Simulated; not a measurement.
# Reflectivity of CuI

Marshite (CuI), cubic, space group F4̄3m (No. 216); a = 6.063 Å. The response was computed with r²SCAN, from independent transitions between the bands, on a mesh of 10 × 10 × 10 k-points with the bands interpolated in between, with Gaussian lines of 0.17 eV full width. The curve follows from the dielectric function.

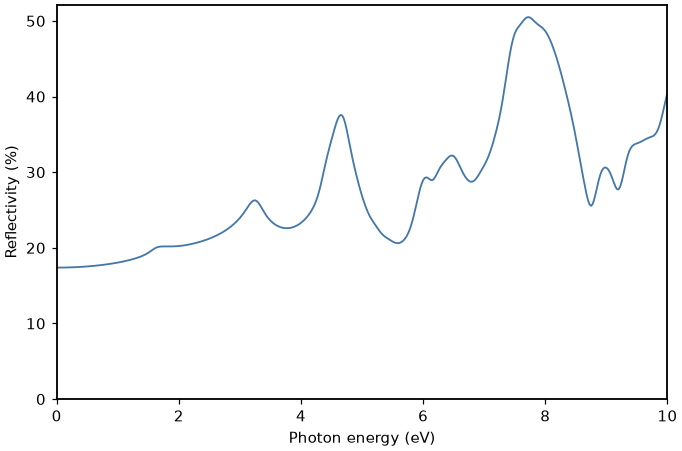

At normal incidence a surface in air reflects 18.0 % of light of 1.0 eV. In the range shown reflectivity peaks at 7.7 eV with 51 %.

The attraction between electron and hole is left out; it would move strength to lower energies. Local fields are left out too. Two errors of the gap work against each other: r²SCAN as a rule makes it too small, and leaving out spin–orbit coupling, which is sizeable for I, as a rule makes it too large.

Measured cost: 25 s on 4 threads of Arm Neoverse V1, shared host (SCF, optical response and bands, r2SCAN, CuI, 2 atoms, k-mesh 6×6×6, cutoff 500 eV, dense mesh 10×10×10).
